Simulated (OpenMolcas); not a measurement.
Multiconfigurational calculation for Ti³⁺

Ti³⁺, among 4 point charges of −3 e at 1.69 Å, square (D4h), whose field is part of the energies. Computed at this level: state-averaged CASSCF, active space 1 electron in the shell 3d, basis ANO-RCC-VDZP, DKH2 scalar Hamiltonian, spin-orbit coupling by RASSI with atomic mean-field integrals (OpenMolcas).

Input file:
```
&GATEWAY
Coord
1

Ti 0.0 0.0 0.0
Basis=ANO-RCC-VDZP
Group=XYZ
NoMove
AngMom=0.0 0.0 0.0
AMFI
XField
2 Angstrom 0
1.690000 0.000000 0.000000 -3.000000
0.000000 1.690000 0.000000 -3.000000
&SEWARD
&RASSCF
FileOrb=start.orb
Symmetry=1
Spin=2
nActEl=1 0 0
Inactive=3 6
Ras2=5 0
CIRoot=5 5 1
SDav=5
CIMx=300
Iter=120 100
PrWF=0.3
OrbListing=Nothing
MaxOrb=0
SupSym
1
10 4 5 6 7 8 11 12 13 14 15
0
>>> COPY $Project.JobIph JOB001
&RASSI
NrOfJobIphs=1 5
1 2 3 4 5
IphNames
JOB001
EJob
SpinOrbit
DIPRint=1.0
SOCoupling=1000.0
Subsets=2
Property=9
'ANGMOM' 1 'ANGMOM' 2 'ANGMOM' 3 'MLTPL  1' 1 'MLTPL  1' 2 'MLTPL  1' 3
'AMFI' 1 'AMFI' 2 'AMFI' 3
SOProperty=3
'ANGMOM' 1 'ANGMOM' 2 'ANGMOM' 3
```

The file start.orb holds starting orbitals from an earlier step. A driver script formed the levels outside the program, from RASSI's spin-orbit matrix and the active-space energies, averaged over the components of each term or state.

Run as:
```bash
OMP_NUM_THREADS=1 MOLCAS_MEM=1689 MOLCAS_PROJECT=a pymolcas a.inp > a.log  # once for each step of the input, in one work folder
```

Output (extracts):
```
--- SEWARD ---
Basis set label: TI.ANO-RCC...5S4P2D1F.

      Electronic valence basis set:
      ------------------
      Associated Effective Charge  22.000000 au
      Associated Actual Charge     22.000000 au
      Nuclear Model: Point charge

      Shell  nPrim  nBasis  Cartesian Spherical Contaminant
         s      21       5        X
         p      15       4        X
         d      10       2                 X
         f       6       1                 X
                  Relativistic Douglas-Kroll-Hess integrals:
                    - DKH order of Hamiltonian: 2
                    - DKH order of Properties : 0
                  Atomic mean-field integrals
--- RASSCF ---
Wave function specifications:
      -----------------------------

      Number of closed shell electrons          18
      Number of electrons in active shells       1
      Max number of holes in RAS1 space          0
      Max nr of electrons in RAS3 space          0
      Number of inactive orbitals                9
      Number of active orbitals                  5
      Number of secondary orbitals              20
      Spin quantum number                      0.5
      State symmetry                             1
Orbital specifications:
      -----------------------

      Symmetry species                           1   2
                                                ag  au
      Frozen orbitals                            0   0
      Inactive orbitals                          3   6
      Active orbitals                            5   0
      RAS1 orbitals                              0   0
      RAS2 orbitals                              5   0
      RAS3 orbitals                              0   0
      Secondary orbitals                         7  13
      Deleted orbitals                           0   0
      Number of basis functions                 15  19
      Number of CSFs                             5
      Number of root(s) required                 5
      Iter CI   SX   CI       RASSCF       Energy    max ROT     max BLB   max BLB  Level Ln srch  Step   QN
          iter iter root      energy       change     param      element    value   shift minimum  type update
 Nr of preliminary CI iterations:   1
        1   1    7    0  -862.30731251    0.00E+00  -2.87E-01*   4  10 2 -3.04E-01*  0.25   0.00    SX    NO
        2   1    7    0  -862.39570552   -8.84E-02*  6.27E-02    6  12 2  7.43E-02*  0.30   0.00    SX    NO
        3   1    6    0  -862.39948506   -3.78E-03* -1.37E-02    4  10 2 -1.10E-02*  0.26   0.00    SX    NO
        4   1    6    0  -862.39966380   -1.79E-04*  1.91E-03    6  12 2  4.19E-03*  0.27   0.00    SX    NO
        5   1    5    0  -862.39967429   -1.05E-05* -6.74E-04    6   9 2 -9.33E-04*  0.27   1.22    QN   YES
        6   1    4    0  -862.39967516   -8.67E-07*  9.85E-05    6   9 2 -9.58E-05   0.27   0.99    QN   YES
        7   1    4    0  -862.39967517   -8.44E-09  -2.22E-05    6   9 2 -1.96E-05   0.27   1.23    QN   YES
      Convergence after  7 iterations
        8   1    4    0  -862.39967517   -4.63E-10  -2.22E-05    6  12 2 -1.40E-06   0.27   1.23    QN   YES
      Natural orbitals and occupation numbers for root  1
      sym 1:   0.000000   0.000000   0.000000   1.000000   0.000000
      Natural orbitals and occupation numbers for root  2
      sym 1:   0.000000   1.000000  -0.000000  -0.000000   0.000000
      Natural orbitals and occupation numbers for root  3
      sym 1:   1.000000   0.000000   0.000000   0.000000   0.000000
::    RASSCF root number  1 Total energy:   -862.47398901
::    RASSCF root number  2 Total energy:   -862.47398901
::    RASSCF root number  3 Total energy:   -862.46032838
::    RASSCF root number  4 Total energy:   -862.33892177
::    RASSCF root number  5 Total energy:   -862.25114768
--- RASSI ---
SPIN-FREE ENERGIES:
  (Shifted by EMIN (a.u.) =       -862.4739890111)

 SF State       Relative EMIN(au)   Rel lowest level(eV)    D:o, cm**(-1)      L_eff

     1             0.0000000000        0.0000000000              0.0000         2.0
     2             0.0000000000        0.0000000000              0.0000         2.0
     3             0.0136606342        0.3717247930           2998.1627         2.0
     4             0.1350672452        3.6753669794          29643.8339         2.0
     5             0.2228413319        6.0638215536          48908.0192         1.9
     Dipole printing threshold changed to   1.00000000E+00
Eigenvalues of complex Hamiltonian:
   -----------------------------------
  (Shifted by EMIN (a.u.) =       -862.4739890111)

 SO State       Relative EMIN(au)   Rel lowest level(eV)    D:o, cm**(-1)     J-value

     1            -0.0002685199        0.0000000000              0.0000         1.8
     2            -0.0002685199        0.0000000000              0.0000         1.8
     3             0.0002369593        0.0137547883            110.9398         1.9
     4             0.0002369593        0.0137547883            110.9398         1.9
     5             0.0136901837        0.3798356746           3063.5813         2.1
     6             0.0136901837        0.3798356746           3063.5813         2.1
     7             0.1350625251        3.6825453350          29701.7312         1.1
     8             0.1350625251        3.6825453350          29701.7312         1.1
     9             0.2228480630        6.0713115148          48968.4298         1.1
    10             0.2228480630        6.0713115148          48968.4298         1.1
Weights of the five most important spin-orbit-free states for each spin-orbit state.

 SO State  Total energy (au)           Spin-free states, spin, and weights
 -------------------------------------------------------------------------------------------------------
    1        -0.000269       2 0.5  0.4989    1 0.5  0.4989    3 0.5  0.0021    5 0.5  0.0000    4 0.5  0.0000
    2        -0.000269       2 0.5  0.4989    1 0.5  0.4989    3 0.5  0.0021    5 0.5  0.0000    4 0.5  0.0000
    3         0.000237       2 0.5  0.5000    1 0.5  0.5000    4 0.5  0.0000    5 0.5  0.0000    3 0.5  0.0000
    4         0.000237       2 0.5  0.5000    1 0.5  0.5000    4 0.5  0.0000    5 0.5  0.0000    3 0.5  0.0000
    5         0.013690       3 0.5  0.9979    2 0.5  0.0011    1 0.5  0.0011    5 0.5  0.0000    4 0.5  0.0000
    6         0.013690       3 0.5  0.9979    2 0.5  0.0011    1 0.5  0.0011    5 0.5  0.0000    4 0.5  0.0000
    7         0.135063       4 0.5  0.9999    5 0.5  0.0001    2 0.5  0.0000    1 0.5  0.0000    3 0.5  0.0000
    8         0.135063       4 0.5  0.9999    5 0.5  0.0001    2 0.5  0.0000    1 0.5  0.0000    3 0.5  0.0000
    9         0.222848       5 0.5  0.9999    4 0.5  0.0001    2 0.5  0.0000    1 0.5  0.0000    3 0.5  0.0000
   10         0.222848       5 0.5  0.9999    4 0.5  0.0001    2 0.5  0.0000    1 0.5  0.0000    3 0.5  0.0000
 -------------------------------------------------------------------------------------------------------
```

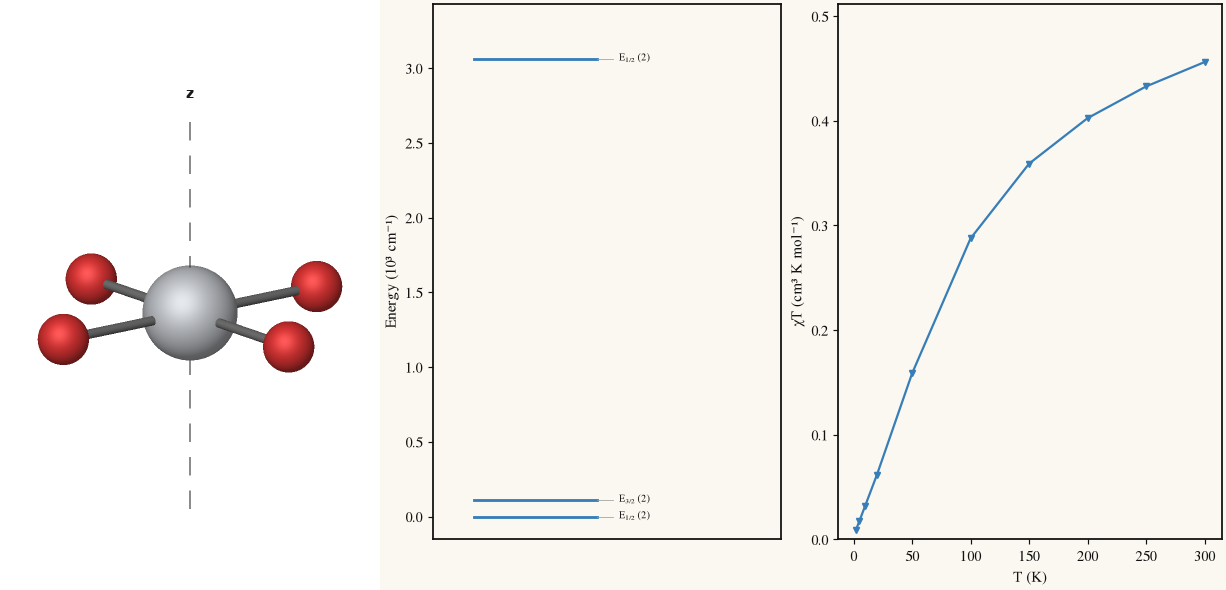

Ti³⁺ (3d) among 4 point charges of −3 e at 1.69 Å, arranged as: square (D4h), with its levels and susceptibility. Labels give the representation in O, Td, D4 or D3 as the site allows (double group for half-integer spin) where it could be assigned and, in brackets, the degeneracy; spin-free states, where drawn, share the zero of the spin-orbit levels. Powder susceptibility by Van Vleck's formula. The ground level is E₁/₂, a Kramers doublet, 100 % from states of spin multiplicity 2. Its principal g values are 0.00, 0.22 and 0.22, easy-plane. The next level lies at 111 cm⁻¹ (E₃/₂). χT is 0.00889 cm³ K mol⁻¹ at 2 K and 0.456 at 300 K, an effective moment of 1.91 μB.

Summary:

- outcome: converged
- energy of the lowest spin-free term: −862.47399 hartree
- energy of the lowest spin-orbit level: −862.47426 hartree
- largest spread among components of a term: 0.0 cm⁻¹
- hardware: 1 thread of Arm Neoverse V1, 24 GiB of memory available, shared host
- wall time: 1.5 s
- peak memory: 0.35 GiB

Notes:

To bear in mind: point charges lack covalency, field too small at true ligand charges.
